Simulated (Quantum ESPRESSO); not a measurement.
# BaFeF4: parallel and opposed starts, part 2 of 2

Wanted: the moments of BaFeF4 and the energy of each order that was tried.

Quantum ESPRESSO 7.5; LDA with U = 4.5 eV on Fe d (ortho-atomic projectors); plane waves with GBRV 1.5 LDA potentials, no spin-orbit coupling.

So far, absolute magnetization (μB): step 2 (run 1 (ferro ++)) 8.03.

### Step 3. Run 2 (antiferro +−)

pw.in

```
&CONTROL
  calculation = 'scf'
  prefix = 'pwscf'
  outdir = './tmp'
  pseudo_dir = './pseudo'
  disk_io = 'nowf'
/
&SYSTEM
  ibrav = 0
  celldm(1) = 8
  nat = 12
  ntyp = 4
  ecutwfc = 40
  ecutrho = 280
  nbnd = 70
  occupations = 'smearing'
  smearing = 'fd'
  degauss = 0.00367493
  nspin = 2
  starting_magnetization(1) = 0
  starting_magnetization(2) = 0.25
  starting_magnetization(3) = -0.25
  starting_magnetization(4) = 0
/
&ELECTRONS
  conv_thr = 2.4d-08
  electron_maxstep = 150
  mixing_beta = 0.3
/
ATOMIC_SPECIES
Ba    137.3270 ba_lda_v1.uspp.F.UPF
Fe1    55.8450 fe_lda_v1.5.uspp.F.UPF
Fe2    55.8450 fe_lda_v1.5.uspp.F.UPF
F      18.9984 f_lda_v1.4.uspp.F.UPF
CELL_PARAMETERS alat
   0.5007774230258   -1.7566185407224    0.0000000000000
   0.5007774230258    1.7566185407224    0.0000000000000
   0.0000000000000    0.0000000000000    1.3780827763833
ATOMIC_POSITIONS crystal
Ba      0.1507600000    0.8492400000    0.9600000000
Ba      0.8492400000    0.1507600000    0.4600000000
Fe1     0.5864700000    0.4135300000    0.5011600000
Fe2     0.4135300000    0.5864700000    0.0011600000
F       0.0799000000    0.9201000000    0.5074000000
F       0.9201000000    0.0799000000    0.0074000000
F       0.6690000000    0.3310000000    0.2236000000
F       0.3310000000    0.6690000000    0.7236000000
F       0.6989000000    0.3011000000    0.6990000000
F       0.3011000000    0.6989000000    0.1990000000
F       0.4689000000    0.5311000000    0.3355000000
F       0.5311000000    0.4689000000    0.8355000000
K_POINTS automatic
6 6 6 0 0 0
HUBBARD {ortho-atomic}
U Fe1-3d 4.5000
U Fe2-3d 4.5000
```

Started as:

```sh
$ OMP_NUM_THREADS=1 mpirun -n 4 pw.x -nk 4 -in pw.in > pw.out
```

Log:

```text
[banner, memory and clock lines left out]
Program PWSCF v.7.5 starts

     Message from routine setup:
     using ibrav=0 with symmetry is DISCOURAGED, use correct ibrav instead

     bravais-lattice index     =            0
     lattice parameter (alat)  =       8.0000  a.u.
     unit-cell volume          =    1241.3592 (a.u.)^3
     number of atoms/cell      =           12
     number of atomic types    =            4
     number of electrons       =       108.00
     number of Kohn-Sham states=           70
     kinetic-energy cutoff     =      40.0000  Ry
     charge density cutoff     =     280.0000  Ry
     scf convergence threshold =      2.4E-08
     mixing beta               =       0.3000
     number of iterations used =            8  plain     mixing
     Exchange-correlation=  SLA  PZ   NOGX NOGC
                           (   1   1   0   0   0   0   0)
     Hubbard projectors: ortho-atomic
     Hubbard parameters of DFT+U (Dudarev formulation) in eV:
     U(Fe1-3d) =  4.5000
     U(Fe2-3d) =  4.5000

     Internal variables: lda_plus_u =T, lda_plus_u_kind = 0

     Internal variables: orbital_resolved =F, hub_pot_fix =F, apply_U = F

     celldm(1)=   8.000000  celldm(2)=   0.000000  celldm(3)=   0.000000
     celldm(4)=   0.000000  celldm(5)=   0.000000  celldm(6)=   0.000000

     crystal axes: (cart. coord. in units of alat)
               a(1) = (   0.500777  -1.756619   0.000000 )
               a(2) = (   0.500777   1.756619   0.000000 )
               a(3) = (   0.000000   0.000000   1.378083 )

     reciprocal axes: (cart. coord. in units 2 pi/alat)
               b(1) = (  0.998448 -0.284638  0.000000 )
               b(2) = (  0.998448  0.284638 -0.000000 )
               b(3) = ( -0.000000  0.000000  0.725646 )

     PseudoPot. # 1 for Ba read from file:
     ba_lda_v1.uspp.F.UPF
     Pseudo is Ultrasoft + core correction, Zval = 10.0

     PseudoPot. # 2 for Fe read from file:
     fe_lda_v1.5.uspp.F.UPF
     Pseudo is Ultrasoft + core correction, Zval = 16.0

     PseudoPot. # 3 for Fe read from file:
     fe_lda_v1.5.uspp.F.UPF
     Pseudo is Ultrasoft + core correction, Zval = 16.0

     PseudoPot. # 4 for F  read from file:
     f_lda_v1.4.uspp.F.UPF
     Pseudo is Ultrasoft, Zval =  7.0

     atomic species   valence    mass     pseudopotential
     Ba               10.00   137.32700     Ba( 1.00)
     Fe1              16.00    55.84500     Fe( 1.00)
     Fe2              16.00    55.84500     Fe( 1.00)
     F                 7.00    18.99840     F ( 1.00)

     Starting magnetic structure
     atomic species   magnetization
     Ba              0.000
     Fe1             0.250
     Fe2            -0.250
     F               0.000

      2 Sym. Ops. (no inversion) found

   Cartesian axes

     site n.     atom                  positions (alat units)
         1        Ba     tau(   1) = (   0.5007774   1.2269629   1.3229595  )
         2        Ba     tau(   2) = (   0.5007774  -1.2269629   0.6339181  )
         3        Fe1    tau(   3) = (   0.5007774  -0.3037896   0.6906400  )
         4        Fe2    tau(   4) = (   0.5007774   0.3037896   0.0015986  )
         5        F      tau(   5) = (   0.5007774   1.4759109   0.6992392  )
         6        F      tau(   6) = (   0.5007774  -1.4759109   0.0101978  )
         7        F      tau(   7) = (   0.5007774  -0.5937371   0.3081393  )
         8        F      tau(   8) = (   0.5007774   0.5937371   0.9971807  )
         9        F      tau(   9) = (   0.5007774  -0.6987829   0.9632799  )
        10        F      tau(  10) = (   0.5007774   0.6987829   0.2742385  )
        11        F      tau(  11) = (   0.5007774   0.1092617   0.4623468  )
        12        F      tau(  12) = (   0.5007774  -0.1092617   1.1513882  )

     number of k points=    68  Fermi-Dirac smearing, width (Ry)=  0.0037
                       cart. coord. in units 2pi/alat
        k(    1) = (   0.0000000   0.0000000   0.0000000), wk =   0.0046296
        k(    2) = (   0.0000000   0.0000000   0.1209410), wk =   0.0092593
        k(    3) = (   0.0000000   0.0000000   0.2418819), wk =   0.0092593
        k(    4) = (   0.0000000   0.0000000  -0.3628229), wk =   0.0046296
        k(    5) = (   0.1664079   0.0474396   0.0000000), wk =   0.0185185
        [... 63 further k-points ...]

     Dense  grid:    98329 G-vectors     FFT dimensions: (  80,  80,  60)

     Smooth grid:    42401 G-vectors     FFT dimensions: (  60,  60,  45)

     Check: negative core charge=   -0.000017
     Generating pointlists ...
     new r_m :   0.2566 (alat units)  2.0525 (a.u.) for type    1
     new r_m :   0.1947 (alat units)  1.5574 (a.u.) for type    2
     new r_m :   0.1947 (alat units)  1.5574 (a.u.) for type    3
     new r_m :   0.1947 (alat units)  1.5574 (a.u.) for type    4

     Initial potential from superposition of free atoms

     starting charge     105.9746, renormalised to     108.0000

     negative rho (up, down):  1.007E-01 1.007E-01

     STARTING HUBBARD OCCUPATIONS:

     =================== HUBBARD OCCUPATIONS ===================
     ------------------------ ATOM    3 ------------------------
     Tr[ns(  3)] (up, down, total) =   5.00000  0.00000  5.00000
     Atomic magnetic moment for atom   3 =   5.00000
     [... lines left out ...]
     ------------------------ ATOM    4 ------------------------
     Tr[ns(  4)] (up, down, total) =   0.00000  5.00000  5.00000
     Atomic magnetic moment for atom   4 =  -5.00000
     [... lines left out ...]
     Number of occupied Hubbard levels =   10.0000

     Atomic wfc used for Hubbard projectors are orthogonalized

     Starting wfcs are   84 randomized atomic wfcs

     Self-consistent Calculation

     iteration #  1     ecut=    40.00 Ry     beta= 0.30
     Davidson diagonalization with overlap
     ethr =  1.00E-02,  avg # of iterations =  2.0

     =================== HUBBARD OCCUPATIONS ===================
     ------------------------ ATOM    3 ------------------------
     Tr[ns(  3)] (up, down, total) =   4.98137  1.23401  6.21538
     Atomic magnetic moment for atom   3 =   3.74736
     [... lines left out ...]
     ------------------------ ATOM    4 ------------------------
     Tr[ns(  4)] (up, down, total) =   1.23404  4.98136  6.21540
     Atomic magnetic moment for atom   4 =  -3.74732
     [... lines left out ...]
     Number of occupied Hubbard levels =   12.4308

     Threshold (ethr) on eigenvalues was too large:
     Diagonalizing with lowered threshold

     Davidson diagonalization with overlap
     ethr =  4.49E-04,  avg # of iterations =  1.9

     negative rho (up, down):  9.759E-02 9.759E-02

     total energy              =   -1030.68660631 Ry
     estimated scf accuracy    <       0.48063085 Ry

     total magnetization       =     0.00 Bohr mag/cell
     absolute magnetization    =     7.89 Bohr mag/cell

     iteration #  2     ecut=    40.00 Ry     beta= 0.30
     Davidson diagonalization with overlap
     ethr =  4.45E-04,  avg # of iterations =  2.4

     negative rho (up, down):  9.605E-02 9.605E-02

     total energy              =   -1030.81254738 Ry
     estimated scf accuracy    <       0.27432496 Ry

     total magnetization       =     0.00 Bohr mag/cell
     absolute magnetization    =     7.89 Bohr mag/cell

     [... further iterations left out ...]

     iteration # 25     ecut=    40.00 Ry     beta= 0.30
     Davidson diagonalization with overlap
     ethr =  1.32E-09,  avg # of iterations =  4.0

     negative rho (up, down):  9.220E-02 9.220E-02

     total energy              =   -1030.86894595 Ry
     estimated scf accuracy    <       0.00000023 Ry

     total magnetization       =     0.00 Bohr mag/cell
     absolute magnetization    =     7.92 Bohr mag/cell

     iteration # 26     ecut=    40.00 Ry     beta= 0.30
     Davidson diagonalization with overlap
     ethr =  2.14E-10,  avg # of iterations =  4.8

     negative rho (up, down):  9.220E-02 9.220E-02

     Magnetic moment per site  (integrated on atomic sphere of radius R)
     atom   1 (R=0.257)  charge=  6.2601  magn= -0.0002
     atom   2 (R=0.257)  charge=  6.2601  magn=  0.0002
     atom   3 (R=0.195)  charge= 13.1865  magn=  3.4138
     atom   4 (R=0.195)  charge= 13.1865  magn= -3.4138
     atom   5 (R=0.195)  charge=  6.4639  magn=  0.0479
     atom   6 (R=0.195)  charge=  6.4639  magn= -0.0479
     atom   7 (R=0.195)  charge=  6.4811  magn=  0.0332
     atom   8 (R=0.195)  charge=  6.4811  magn= -0.0332
     atom   9 (R=0.195)  charge=  6.4893  magn=  0.0357
     atom  10 (R=0.195)  charge=  6.4893  magn= -0.0357
     atom  11 (R=0.195)  charge=  6.4902  magn=  0.0166
     atom  12 (R=0.195)  charge=  6.4902  magn= -0.0166

     End of self-consistent calculation

     =================== HUBBARD OCCUPATIONS ===================
     ------------------------ ATOM    3 ------------------------
     Tr[ns(  3)] (up, down, total) =   4.96120  1.17079  6.13199
     Atomic magnetic moment for atom   3 =   3.79042
     [... lines left out ...]
     ------------------------ ATOM    4 ------------------------
     Tr[ns(  4)] (up, down, total) =   1.17079  4.96120  6.13199
     Atomic magnetic moment for atom   4 =  -3.79042
     [... lines left out ...]
     Number of occupied Hubbard levels =   12.2640

     Number of k-points >= 100: set verbosity='high' to print the bands.

     the Fermi energy is     8.0508 ev

!    total energy              =   -1030.86899337 Ry
     estimated scf accuracy    <       0.00000001 Ry
     smearing contrib. (-TS)   =      -0.00000000 Ry
     internal energy E=F+TS    =   -1030.86899337 Ry

     The total energy is F=E-TS. E is the sum of the following terms:
     one-electron contribution =    -649.67672986 Ry
     hartree contribution      =     379.59691448 Ry
     xc contribution           =    -186.80079030 Ry
     ewald contribution        =    -574.07218331 Ry
     Hubbard energy            =       0.08379563 Ry

     total magnetization       =     0.00 Bohr mag/cell
     absolute magnetization    =     7.92 Bohr mag/cell

     convergence has been achieved in  26 iterations
```

Elapsed: 11 min, on 4 MPI ranks of Intel Xeon Platinum 8488C (Sapphire Rapids), shared host; peak memory 2 GiB; 45 min of CPU time.

Spin moment in the atom's sphere by atom:

```csv
atom,spin moment in the atom's sphere (μB)
Ba1,0.00
Ba2,0.00
Fe3,3.41
Fe4,-3.41
F5,0.05
F6,-0.05
F7,0.03
F8,-0.03
F9,0.04
F10,-0.04
F11,0.02
F12,-0.02
```

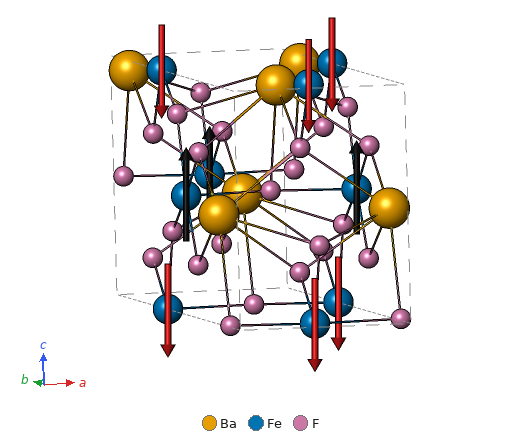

Spin moment in the atom's sphere as arrows, the longest 3.41 μB. Up and down stand for the sign. Arrows give size and sign along the axis of quantisation, drawn up and down the page. The two directions have two colours. Some periodic images of atoms are drawn too.

Numbers from this step:

```yaml
smearing_term_ts: 4.52e-12 eV
magnetization: 0 μB
absolute_magnetization: 7.925 μB
final_state: antiferromagnetic
```

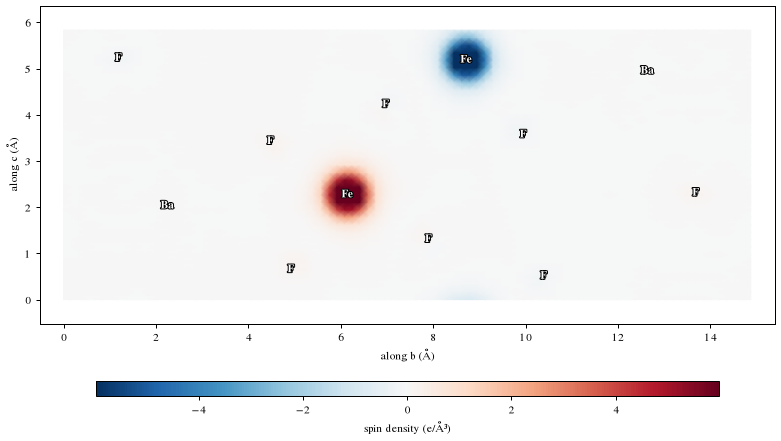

Spin density in the bc plane of the conventional cell at fractional x = 0.000, with atoms of Ba and Fe and F within 0.2 Å of it. The map starts off the cell's origin, so that atoms lie inside it.

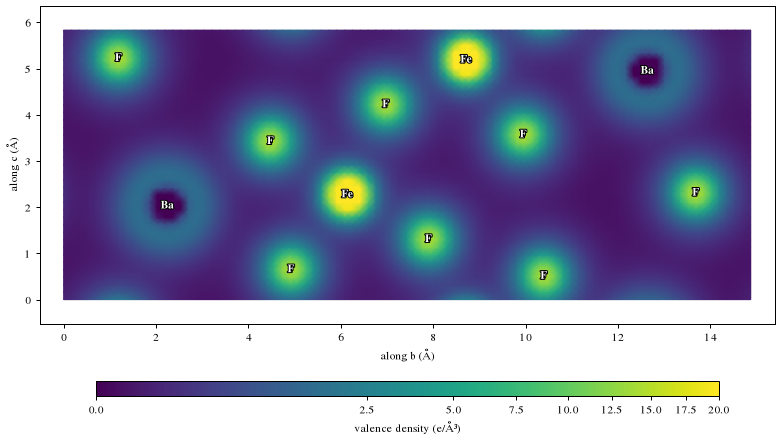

Valence density in the bc plane of the conventional cell at fractional x = 0.000, with atoms of Ba and Fe and F within 0.2 Å of it. It is the smooth field of the valence electrons, not physical close to the nuclei. The map starts off the cell's origin, so that atoms lie inside it. The colour scale is stretched toward low values.

### Step 4. Energies of the orders

An order is kept where moments of 0.15 μB or more survive with the typed signs; meshes match where a doubled cell samples the same k points as the first cell.

Orders:

```csv
start,final state,typed order kept,energy over the lowest (meV a seeded atom),largest site moment (μB),net moment (μB a cell of the first run),mesh matched,CPU time (s)
ferro ++,ferromagnetic,yes,10.01,3.42,8,yes,2080
antiferro +-,antiferromagnetic,yes,0,3.414,0,yes,2688
```

### Step 5. Occupations of the corrected shells in the lowest state

Occupations of the Hubbard shells:

```csv
block,type,shell,spin,electrons,occupation numbers
3,Fe1,3d,up,4.961,0.988 0.992 0.993 0.994 0.994
3,Fe1,3d,down,1.171,0.024 0.027 0.063 0.086 0.971
4,Fe2,3d,up,1.171,0.024 0.027 0.063 0.086 0.971
4,Fe2,3d,down,4.961,0.988 0.992 0.993 0.994 0.994
```

### Step 6. Results

* lowest state found: antiferromagnetic (from antiferro +-)
* largest site moment: 3.41 μB
* next state with moments: ferromagnetic, 10.0 meV a seeded atom higher

What this shows: Only these 2 starts were compared; other wavevectors, canted and longer-period orders were not.

[Logs and program files are shortened in this print: banners, set-up blocks, solver, clock and traceback lines can be left out without a mark of their own.]

[Logs are printed without paths, hosts, clocks, repeated set-up lines and the standing remarks that a program may print on its own settings, such as how far it seeks lower states.]

[Hosts, paths, dates, database ids (printed as entryN), source tags and the programs' standing remarks are cut or masked in the printed files.]

[Where a cell is said to come from a database of computed structures, the database is the Materials Project.]
